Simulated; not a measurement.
# Charge state −1 of Ni_Si in SiO2 (P3_121)

One charge state (−1) of a substitutional impurity in SiO2 (P3_121), run in a cell of 72 host atoms with 1 Si taken out and 1 Ni put in.

Main program and level: unnamed code; plane-wave PAW DFT, r2SCAN; relaxation and single points of a defect supercell at fixed charge in a uniform background.

### Step 1. Set-up

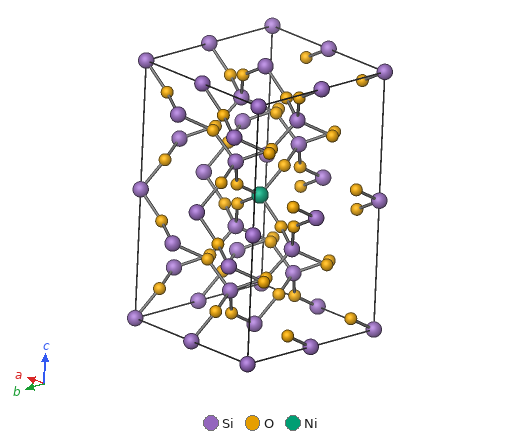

Start, viewed from a free direction; silicon purple, oxygen orange, nickel teal. Bonds to atoms that aren't drawn are left out. Some periodic images of atoms are drawn too.

The cell holds 72 atoms: 23 Si, 48 O and 1 Ni. Its edges and angles: a = 9.842 Å, b = 9.842 Å, c = 10.833 Å, α = 90.0°, β = 90.0°, γ = 120.0°. It derives from SiO2 (space group P3_121). Nearest the centre at fractional (0.266, 0.266, 0.500): Ni10 at 0.00 Å, O9 at 1.61 Å, O14 at 1.61 Å, O16 at 1.62 Å, O4 at 1.62 Å, Si30 at 3.06 Å, Si38 at 3.06 Å, Si12 at 3.06 Å. The cell carries charge −1.

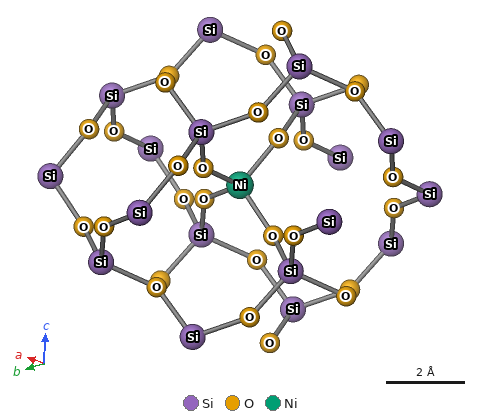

The atoms within 5 Å of the centre.

Known beforehand: the electronic dielectric constant, (2.49, 2.49, 2.52), and the static one, (4.64, 4.64, 4.86), computed on the host (DFPT, PBEsol, on the r2SCAN cell), and a cell off the functional's own equilibrium shifts the ionic part.

The cell's shortest repeat is 9.8 Å.

Spin is on, and the cell's moment is fixed at 1 μB.

### Step 2. Relaxation, r2SCAN

Random displacements of about 0.05 Å break the site symmetry at the start, so that the relaxation can reach a distorted minimum if there is one. Forces are taken at one point at (¼, ¼, ¼). The cell holds 1 electron more than the neutral one, with a uniform background that keeps it neutral on the whole. The electron count is odd, so at least one spin is unpaired; this run locks the moment at 1 μB.

File qm1_M1.relax/input.yaml:

```yaml
crystal:
  lattice:
    - [9.84220413, 0.0, 0.0]
    - [-4.92110207, 8.52359881, 0.0]
    - [0.0, 0.0, 10.83306953]
  atoms:
    - { symbol: Si, position: [0.26551436, 0.26551436, 0.0] }
    - { symbol: Si, position: [0.0, 0.23448564, 0.33333333] }
    - { symbol: Si, position: [0.23448564, 0.0, 0.16666667] }
    - { symbol: O, position: [0.13451903, 0.2066065, 0.39229212] }
    - { symbol: O, position: [0.2933935, 0.42791253, 0.05895878] }
    - { symbol: O, position: [0.07208747, 0.36548097, 0.22562545] }
    - { symbol: O, position: [0.2066065, 0.13451903, 0.10770788] }
    - { symbol: O, position: [0.36548097, 0.07208747, 0.27437455] }
    - { symbol: O, position: [0.42791253, 0.2933935, 0.44104122] }
    - { symbol: Ni, position: [0.26551436, 0.26551436, 0.5], spin: 1.0 }
    - { symbol: Si, position: [0.0, 0.23448564, 0.83333333] }
    - { symbol: Si, position: [0.23448564, 0.0, 0.66666667] }
    - { symbol: O, position: [0.13451903, 0.2066065, 0.89229212] }
    - { symbol: O, position: [0.2933935, 0.42791253, 0.55895878] }
    - { symbol: O, position: [0.07208747, 0.36548097, 0.72562545] }
    - { symbol: O, position: [0.2066065, 0.13451903, 0.60770788] }
    - { symbol: O, position: [0.36548097, 0.07208747, 0.77437455] }
    - { symbol: O, position: [0.42791253, 0.2933935, 0.94104122] }
    - { symbol: Si, position: [0.26551436, 0.76551436, 0.0] }
    - { symbol: Si, position: [0.0, 0.73448564, 0.33333333] }
    - { symbol: Si, position: [0.23448564, 0.5, 0.16666667] }
    - { symbol: O, position: [0.13451903, 0.7066065, 0.39229212] }
    - { symbol: O, position: [0.2933935, 0.92791253, 0.05895878] }
    - { symbol: O, position: [0.07208747, 0.86548097, 0.22562545] }
    - { symbol: O, position: [0.2066065, 0.63451903, 0.10770788] }
    - { symbol: O, position: [0.36548097, 0.57208747, 0.27437455] }
    - { symbol: O, position: [0.42791253, 0.7933935, 0.44104122] }
    - { symbol: Si, position: [0.26551436, 0.76551436, 0.5] }
    - { symbol: Si, position: [0.0, 0.73448564, 0.83333333] }
    - { symbol: Si, position: [0.23448564, 0.5, 0.66666667] }
    - { symbol: O, position: [0.13451903, 0.7066065, 0.89229212] }
    - { symbol: O, position: [0.2933935, 0.92791253, 0.55895878] }
    - { symbol: O, position: [0.07208747, 0.86548097, 0.72562545] }
    - { symbol: O, position: [0.2066065, 0.63451903, 0.60770788] }
    - { symbol: O, position: [0.36548097, 0.57208747, 0.77437455] }
    - { symbol: O, position: [0.42791253, 0.7933935, 0.94104122] }
    - { symbol: Si, position: [0.76551436, 0.26551436, 0.0] }
    - { symbol: Si, position: [0.5, 0.23448564, 0.33333333] }
    - { symbol: Si, position: [0.73448564, 0.0, 0.16666667] }
    - { symbol: O, position: [0.63451903, 0.2066065, 0.39229212] }
    - { symbol: O, position: [0.7933935, 0.42791253, 0.05895878] }
    - { symbol: O, position: [0.57208747, 0.36548097, 0.22562545] }
    - { symbol: O, position: [0.7066065, 0.13451903, 0.10770788] }
    - { symbol: O, position: [0.86548097, 0.07208747, 0.27437455] }
    - { symbol: O, position: [0.92791253, 0.2933935, 0.44104122] }
    - { symbol: Si, position: [0.76551436, 0.26551436, 0.5] }
    - { symbol: Si, position: [0.5, 0.23448564, 0.83333333] }
    - { symbol: Si, position: [0.73448564, 0.0, 0.66666667] }
    - { symbol: O, position: [0.63451903, 0.2066065, 0.89229212] }
    - { symbol: O, position: [0.7933935, 0.42791253, 0.55895878] }
    - { symbol: O, position: [0.57208747, 0.36548097, 0.72562545] }
    - { symbol: O, position: [0.7066065, 0.13451903, 0.60770788] }
    - { symbol: O, position: [0.86548097, 0.07208747, 0.77437455] }
    - { symbol: O, position: [0.92791253, 0.2933935, 0.94104122] }
    - { symbol: Si, position: [0.76551436, 0.76551436, 0.0] }
    - { symbol: Si, position: [0.5, 0.73448564, 0.33333333] }
    - { symbol: Si, position: [0.73448564, 0.5, 0.16666667] }
    - { symbol: O, position: [0.63451903, 0.7066065, 0.39229212] }
    - { symbol: O, position: [0.7933935, 0.92791253, 0.05895878] }
    - { symbol: O, position: [0.57208747, 0.86548097, 0.22562545] }
    - { symbol: O, position: [0.7066065, 0.63451903, 0.10770788] }
    - { symbol: O, position: [0.86548097, 0.57208747, 0.27437455] }
    - { symbol: O, position: [0.92791253, 0.7933935, 0.44104122] }
    - { symbol: Si, position: [0.76551436, 0.76551436, 0.5] }
    - { symbol: Si, position: [0.5, 0.73448564, 0.83333333] }
    - { symbol: Si, position: [0.73448564, 0.5, 0.66666667] }
    - { symbol: O, position: [0.63451903, 0.7066065, 0.89229212] }
    - { symbol: O, position: [0.7933935, 0.92791253, 0.55895878] }
    - { symbol: O, position: [0.57208747, 0.86548097, 0.72562545] }
    - { symbol: O, position: [0.7066065, 0.63451903, 0.60770788] }
    - { symbol: O, position: [0.86548097, 0.57208747, 0.77437455] }
    - { symbol: O, position: [0.92791253, 0.7933935, 0.94104122] }
  host:
    repeats: [2, 2, 2]
    atoms:
      - { symbol: Si, position: [0.53102872, 0.53102872, 0.0] }
      - { symbol: Si, position: [0.0, 0.46897128, 0.66666667] }
      # ... 7 more atoms of the perfect host
total_charge: -1
basis:
  ecutwfc: 500
  xc_grid: 2
hamiltonian:
  xc: r2scan
  pseudopotentials: { kind: paw, paw: { folder: soft_1 } }
kpoints:
  mp_grid: { grid: [1, 1, 1], shift: [0.25, 0.25, 0.25] }
magnetization:
  spin_polarized: true
  initial_magnetization: 1
  spin_locking: { lock_magnetization: hard }
scf:
  occupations: { method: fixed }
  max_iter: 80
output:
  forces: true
  charged_corrections:
    epsilon: [2.49, 2.49, 2.52]
    static_epsilon: [4.64, 4.64, 4.86]
    defect_position: [0.265514, 0.265514, 0.5]
relax:
  f_tol: 0.02
  max_steps: 80
  random_displacement: { amplitude: 0.05, seed: 3705 }
checkpoint:
  write: "../qm1_M1.relax.run"
  compress: false
  write_wavefunctions: true
  write_every: 100000
```

Started as:

```console
dft run input.yaml --threads 4 --pin off --max-ram 15073MiB --backend cpu --events-out ev --progress --plain --runs-dir out
```

Numbers of over 12 decimals in the logs are rounded to 6 here.

What it wrote:

```text
[... repeated set-up lines and file paths are left out, and long positions are rounded to six places ...]
Warning: This run holds its total moment fixed (magnetization.spin_locking.lock_magnetization: hard) and mixes its density by anderson or broyden (scf.mixing.algorithm, typed or taken by auto). [...]
Engine: dft, aarch64-unknown-linux-gnu
Pseudopotentials: kind: paw
Pseudopotential: Si, paw, valence charge 4, recommended cutoff 500 eV (meta_gga), soft_1/Si.paw
Pseudopotential: O, paw, valence charge 6, recommended cutoff 500 eV (meta_gga), soft_1/O.paw
Pseudopotential: Ni, paw, valence charge 18, recommended cutoff 500 eV (meta_gga), soft_1/Ni.paw
Functional definition: r2SCAN
  parameter k0 = 0.174
  parameter k1 = 0.065
  parameter a1 = 4.9479
  exchange = r2scan_x(k0 = k0, k1 = k1, a1 = a1)
  correlation = r2scan_c
Crystal: 72 atoms, lattice volume = 908.797 Å³
Basis set: ecut = 500 eV, 23025 PW (Γ), exchange–correlation on 144×144×160 points (8 copies of the dense FFT grid, shifted against one another)
Bands: 272, of which v1, the nominal top of the filled ones, is band 200 counted from 1 (199 counted from 0)
Symmetry: 1 space group operations
k-points: 1
Non-local potential: Si, projectors of the file, l = 0: 2, l = 1: 2, l = 2: 1
Non-local potential: O, projectors of the file, l = 0: 2, l = 1: 2, l = 2: 1
Non-local potential: Ni, projectors of the file, l = 0: 3, l = 1: 2, l = 2: 3, l = 3: 1
PAW form: soft (Blöchl's): semilocal exchange-correlation on the pseudo side does not see the compensation charge
PAW frozen core: Si, regenerated for the run's functional (the file was generated under x = pbe(κ = 0.804, μ = 0.219515), c = pbe(β = 0.066725))
PAW frozen core: O, regenerated for the run's functional (the file was generated under x = pbe(κ = 0.804, μ = 0.219515), c = pbe(β = 0.066725))
PAW frozen core: Ni, regenerated for the run's functional (the file was generated under x = pbe(κ = 0.804, μ = 0.219515), c = pbe(β = 0.066725))
PAW one-centre angular grid: Si, 302 points (default); XC on 160 Gauss nodes
PAW one-centre angular grid: O, 302 points (default); XC on 160 Gauss nodes
PAW one-centre angular grid: Ni, 590 points (default); XC on 160 Gauss nodes
Initial density: superposition of atomic densities (chi_scale 0.1, normalization cell, long waves kept (reshape's long-wave potential 0.49 eV rms))
Starting moments: Σ|m| = 1 μB on 1 of 72 sites
Initial wavefunctions: pseudopotential atomic-orbital guess
Functional: x = r2scan, c = r2scan; τ floored in thin density (d = 2e-4 eV/Å³)
SCF iter   1: F=—  HF=-47953.493813 eV  |F-HF|=—  |Δ(HF+E_count)|=         —  Δρ=9.37e-2 (↑7.42e-2 ↓9.37e-2)  dr2=2.76e2  dr2_τ=3.80e0  dr2_m=2.03e0  M=1.000 μB ∫|m|=1.065 μB  β_m=1.20  ethr=3.10e-3  ⟨swp⟩=4.0  Hψ=1982  notcnv=0  defer=140
preconditioner: auto → Resta (q_TF=auto, 2.379 Å⁻¹)  ε∞=2.6  [insulator: Δε(μ)=0.035 eV  Ē_g=19.045 eV  n_scr=212 (ndim 8)  ℏωp=24.4 eV  f_vac=0.007  ε∞_Penn≈2.6]
spin=Collinear: Resta preconditioning applied to the charge; magnetization (m = ρ↑ − ρ↓) channel mixes plain (no charge-response kernel on spin).
SCF iter   2: F=—  HF=-47911.810825 eV  |F-HF|=—  |Δ(HF+E_count)|=    4.17e1  Δρ=5.35e-2 (↑3.50e-2 ↓5.35e-2)  dr2=4.74e1  dr2_τ=4.83e-1  dr2_m=2.59e0  M=1.000 μB ∫|m|=1.272 μB  β_m=1.20  ethr=3.10e-3  ⟨swp⟩=4.5  Hψ=1384  notcnv=0  defer=141  κ⁻¹=1.0e0(r=1)
SCF iter   3: F=—  HF=-47907.506879 eV  |F-HF|=—  |Δ(HF+E_count)|=    4.30e0  Δρ=2.28e-2 (↑2.20e-2 ↓2.28e-2)  dr2=1.48e1  dr2_τ=2.02e-1  dr2_m=1.46e-1  M=1.000 μB ∫|m|=1.167 μB  β_m=1.20  ethr=3.10e-3  ⟨swp⟩=5.0  Hψ=987  notcnv=0  defer=141  κ⁻¹=6.7e-2(r=2)
SCF iter   4: F=—  HF=-47908.094814 eV  |F-HF|=—  |Δ(HF+E_count)|=   5.88e-1  Δρ=1.38e-2 (↑1.38e-2 ↓1.35e-2)  dr2=3.04e0  dr2_τ=7.53e-2  dr2_m=1.20e-1  M=1.000 μB ∫|m|=1.424 μB  β_m=1.20  ethr=3.10e-3  ⟨swp⟩=3.0  Hψ=915  notcnv=0  defer=141  κ⁻¹=1.1e-2(r=3)
SCF iter   5: F=—  HF=-47908.835033 eV  |F-HF|=—  |Δ(HF+E_count)|=   7.40e-1  Δρ=1.04e-2 (↑1.04e-2 ↓9.50e-3)  dr2=1.40e0  dr2_τ=2.92e-2  dr2_m=2.91e-2  M=1.000 μB ∫|m|=1.730 μB  β_m=1.20  ethr=7.61e-4  ⟨swp⟩=2.5  Hψ=965  notcnv=0  defer=141  κ⁻¹=1.8e-3(r=4)
SCF iter   6: F=—  HF=-47909.262493 eV  |F-HF|=—  |Δ(HF+E_count)|=   4.27e-1  Δρ=5.35e-3 (↑4.58e-3 ↓5.35e-3)  dr2=3.38e-1  dr2_τ=1.21e-2  dr2_m=2.60e-2  M=1.000 μB ∫|m|=1.785 μB  β_m=1.20  ethr=3.50e-4  ⟨swp⟩=3.0  Hψ=816  notcnv=0  defer=141  κ⁻¹=9.3e-4(r=5)
SCF iter   7: F=—  HF=-47909.641793 eV  |F-HF|=—  |Δ(HF+E_count)|=   3.79e-1  Δρ=1.83e-3 (↑1.83e-3 ↓1.72e-3)  dr2=6.18e-2  dr2_τ=1.34e-3  dr2_m=1.44e-3  M=1.000 μB ∫|m|=1.754 μB  β_m=1.20  ethr=8.46e-5  ⟨swp⟩=3.0  Hψ=966  notcnv=0  defer=141  κ⁻¹=4.0e-4(r=6)
SCF iter   8: F=—  HF=-47909.682127 eV  |F-HF|=—  |Δ(HF+E_count)|=   4.03e-2  Δρ=9.49e-4 (↑8.99e-4 ↓9.49e-4)  dr2=1.84e-2  dr2_τ=2.95e-4  dr2_m=1.22e-4  M=1.000 μB ∫|m|=1.746 μB  β_m=1.20  ethr=1.55e-5  ⟨swp⟩=3.0  Hψ=816  notcnv=0  defer=141  κ⁻¹=2.1e-5(r=7)
SCF iter   9: F=—  HF=-47909.690340 eV  |F-HF|=—  |Δ(HF+E_count)|=   8.21e-3  Δρ=4.80e-4 (↑4.80e-4 ↓4.47e-4)  dr2=3.11e-3  dr2_τ=7.39e-5  dr2_m=1.76e-4  M=1.000 μB ∫|m|=1.746 μB  β_m=1.20  ethr=4.62e-6  ⟨swp⟩=3.0  Hψ=816  notcnv=0  defer=141  κ⁻¹=5.1e-6(r=8)
[...]
relax step  12: F+E_penalty+E_count = -47915.45232304 eV  Δ(F+E_penalty+E_count) = -7.639e-4 eV  max|allowed force component| = 2.163e-2 eV/Å  Δτ_max = 0.0093 Å  (15 SCF iters, accepted)
[...]
relax step  13: F+E_penalty+E_count = -47915.45236495 eV  Δ(F+E_penalty+E_count) = -4.190e-5 eV  max|allowed force component| = 1.274e-2 eV/Å  Δτ_max = 0.0019 Å  (7 SCF iters, accepted)
NSCF: frozen V_eff on 1 k-points
the band table was solved once a step of the walk had ended and its energy, with any forces and stress, was formed, with the checks that follow a solve (2951 applications of the Hamiltonian). They found nothing against the state; [...]
iter 1 solved again at ethr=8.10e-12 eV; its pass at ethr=3.10e-3 eV (dr2=3.23e-8 eV) is discarded
SCF iter   1: F=—  HF=-47915.452365 eV  |F-HF|=—  |Δ(HF+E_count)|=         —  Δρ=1.25e-6 (↑1.22e-6 ↓1.25e-6)  dr2=3.23e-8  dr2_τ=5.66e-10  dr2_m=1.27e-9  M=1.000 μB ∫|m|=1.713 μB  β_m=1.20  ethr=8.10e-12  ⟨swp⟩=2.0  Hψ=1512  notcnv=0
SCF iter   2: F=-47915.452365 eV  HF=-47915.452365 eV  |F-HF|=2.15e-8  |Δ(HF+E_count)|=   1.39e-8  Δρ=9.48e-7 (↑8.52e-7 ↓9.48e-7)  dr2=1.84e-8  dr2_τ=2.29e-10  dr2_m=2.15e-10  M=1.000 μB ∫|m|=1.713 μB  ethr=8.10e-12  ⟨swp⟩=3.0  Hψ=1349  notcnv=0
SCF 14 converged in 2 iterations: F = -47915.452365 eV  dr2 = 1.84e-8
NSCF: frozen V_eff on 1 k-points
the band table was solved once a step of the walk had ended and its energy, with any forces and stress, was formed, with the checks that follow a solve (1888 applications of the Hamiltonian). They found nothing against the state; [...]
SCF converged after 2 iterations
Stability not checked: this state was not tested for a lower state beside it, because the mixer in use, unlike msr1, does not test its closes by its own steps (another_mixer; see scf.mixing.algorithm and scf.lower_state_search)
Magnetization: 1.0000 μB (200.0000 up, 199.0000 down)
Absolute magnetization: 1.9273 μB (∫|ρ↑−ρ↓|, with the PAW one-centre terms)
Spin contamination: 0.8367 ħ² per cell (⟨S²⟩ above its minimum at these occupations)
Per-site moments (μB) at R_I (Å): [(2.4765904064283076e-6, 0.665579), (0.00264935, 0.656586), (-2.6322475350760093e-5, 0.663818), [... 69 left out ...]
Free energy (F): -47915.452365 eV
Harris-Foulkes:  -47915.452365 eV  (|F-HF|=2.15e-8)
Internal energy: -47915.452365 eV  (E = F + TS)
E sigma→0 (E₀):  -47915.452365 eV
Fermi energy:    3.646863 (↑ 3.558300, ↓ 3.646863) eV
--- Per-component energies (eV) ---
  E_band       = -2458.351087
  E_kinetic    = 9689.200761
  E_local      = -28873.820080  (includes V_loc(G=0)·N_el)
  E_nonlocal   = 2860.406560
  E_hartree    = 11342.701704
  E_xc         = -4782.870713
  E_vxc        = -6338.747443  (∫ρ·V_xc dr)
  E_paw        = -21545.703854  (= ΣΔE_a)
  E_vpaw       = -2878.344762  (= ΣTr[D̂ρ^β])
  E_aug_tail   = 0.013963  (compensation charges beyond the density's cutoff)
  E_vtau       = 397.537175  (kinetic-family band-sum trace: ∫τ·v_τ [+ j·A + Jᵃ·Aᵃ] dr)
  E_ewald      = -16601.789503
  E_core_change = -3.591203  (= ΣΔE_core)
  E_smearing   = -0.000000  (= −TS)
  E_closure    = -0.000000  (closes the sum)
  E_deformation_potential = -11.900458  (in the stress; not in F)
  Σ components = -47915.452365   (vs F -47915.452365, Δ=0.00e0)
--- Forces (eV/Å), atoms counted from 1 ---
  atom   1  Si     0.00145589     0.00301278    -0.00112369
  atom   2  Si     0.00216673    -0.00202378     0.00079178
  [... 1 atom left out ...]
  atom   4  O     -0.00033009     0.00128561    -0.00170321
  [... 4 atoms left out ...]
  atom   9  O     -0.00170915    -0.00102104    -0.00219765
  atom  10  Ni     0.00822353    -0.01274604    -0.00006141
  [... 1 atom left out ...]
  atom  12  Si    -0.00312646     0.00138847    -0.00321536
  [... 1 atom left out ...]
  atom  14  O     -0.00296258     0.00402512    -0.00011842
  [... 1 atom left out ...]
  atom  16  O      0.00339098     0.00002273    -0.00076502
  [... 13 atoms left out ...]
  atom  30  Si    -0.00248369    -0.00020235     0.00918105
  [... 1 atom left out ...]
  atom  32  O      0.00086021    -0.00410447    -0.00195688
  [... 5 atoms left out ...]
  atom  38  Si    -0.00394451    -0.00028807     0.00281548
  [... 34 atoms left out ...]
  max |Σ_I F_I| component: 1.41e-3 eV/Å
--- Charged-cell corrections in eV (Makov–Payne, q = -1.000 e, ε = [4.640, 4.640, 4.860]) ---
  F (periodic)     = -47915.452365  (uncorrected; the corrections below are reported, never added to it)
  E_corr1          = +0.447975  (monopole, q²α_M/2ε̄L, of the cell on which ε is isotropic)
  F Makov-Payne    = -47915.004390  (F + E_corr1; no measured alignment; for a localised charge, not one spread in a band: unchecked)
  no potential alignment in this run, which stands beside a crystal: run the host's input off dft write-host-input, and read the two finished runs by dft place-levels (neither reads a slab, a wire or a sheet, whose cell leaves a vacuum)
--- Band table (eV) ---
  k-point 0 ↑: bands = ["-104.4541", "-63.5061", "-63.4774", "-62.9548", [... 264 left out ...] "14.9240", "15.0239", "15.0852", "15.0970"]
  k-point 0 ↓: bands = ["-102.9035", "-62.5339", "-61.7691", "-61.1992", [... 264 left out ...] "14.9355", "15.0342", "15.0918", "15.1001"]
--- Relaxed structure (13 steps of the walk, 9 accepted, 0 SCFs on fresh bases) ---
  F+E_penalty+E_count = -47915.45236495 eV   max|allowed force component| = 1.274e-2 eV/Å
  atoms:
    - { symbol: Si, position: [0.269479, 0.269316, -0.000406] }
    - { symbol: Si, position: [0.011092, 0.231597, 0.328674] }
    [... 1 atom left out ...]
    - { symbol: O, position: [0.154410, 0.207575, 0.364957] }
    [... 4 atoms left out ...]
    - { symbol: O, position: [0.454120, 0.273772, 0.456586] }
    - { symbol: Ni, position: [0.281552, 0.284283, 0.500149] }
    [... 1 atom left out ...]
    - { symbol: Si, position: [0.231625, 0.010417, 0.669304] }
    [... 1 atom left out ...]
    - { symbol: O, position: [0.285772, 0.461595, 0.545622] }
    [... 1 atom left out ...]
    - { symbol: O, position: [0.202902, 0.150125, 0.631338] }
    [... 13 atoms left out ...]
    - { symbol: Si, position: [0.229233, 0.512502, 0.665684] }
    [... 1 atom left out ...]
    - { symbol: O, position: [0.285119, 0.940070, 0.554884] }
    [... 5 atoms left out ...]
    - { symbol: Si, position: [0.510912, 0.226906, 0.335373] }
    [... 34 atoms left out ...]
```

Wall time 15 min (4 threads of Arm Neoverse V1, shared host); peak memory 3.7 GiB.

(Part 1 of 2 ends here.)

[Logs are printed without paths, hosts, clocks, repeated set-up lines and the standing remarks that a program may print on its own settings, such as how far it seeks lower states.]

[Hosts, paths, dates, database ids (printed as entryN), source tags and the programs' standing remarks are cut or masked in the printed files.]

[A defect's name tells the site on which it was built; relaxed atoms can leave that site.]

[For some hosts the program warned that the k-mesh of the response run may be too coarse for force constants and the static dielectric constant; such warnings are not shown here.]
